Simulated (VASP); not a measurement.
# Where the states of ZnS lie

ZnS, cubic, space group F4̄3m (No. 216), with a = 5.399 Å. Calculated in VASP with the optB86b-vdW functional (11 × 11 × 11 k-points). The cell was relaxed with optB86b-vdW. Zero is the top of the valence band.

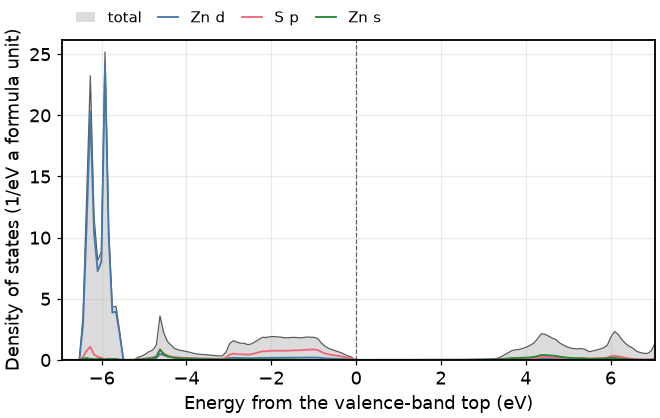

Between 0 and 2.06 eV the mesh has no states: that is the gap. From about −5.1 eV up to zero the filled states follow one another without a break and hold 6 electrons a formula unit; taken together they are mainly S p (about 35 %). Below them, between −6.4 and −5.6 eV, lie states for 10 electrons: almost all Zn d. optB86b-vdW puts such filled d levels too high, by one to three eV. The run's other 2 electrons a formula unit lie deeper. optB86b-vdW as a rule gives too small a gap, so the measured one is probably larger. Just above the gap the states are so sparse that the curve seems empty up to about 3.4 eV. Shares are parts of the total, and like the curves by orbital they count only what lies inside spheres round the atoms.

Cost of the run (VASP, SCF and DOS, optB86b-vdW, ZnS, 2 atoms, k-mesh 11×11×11, cutoff 400 eV): 46 s of wall time on 2 MPI ranks of AMD EPYC 7R43 (Zen 3), shared host.
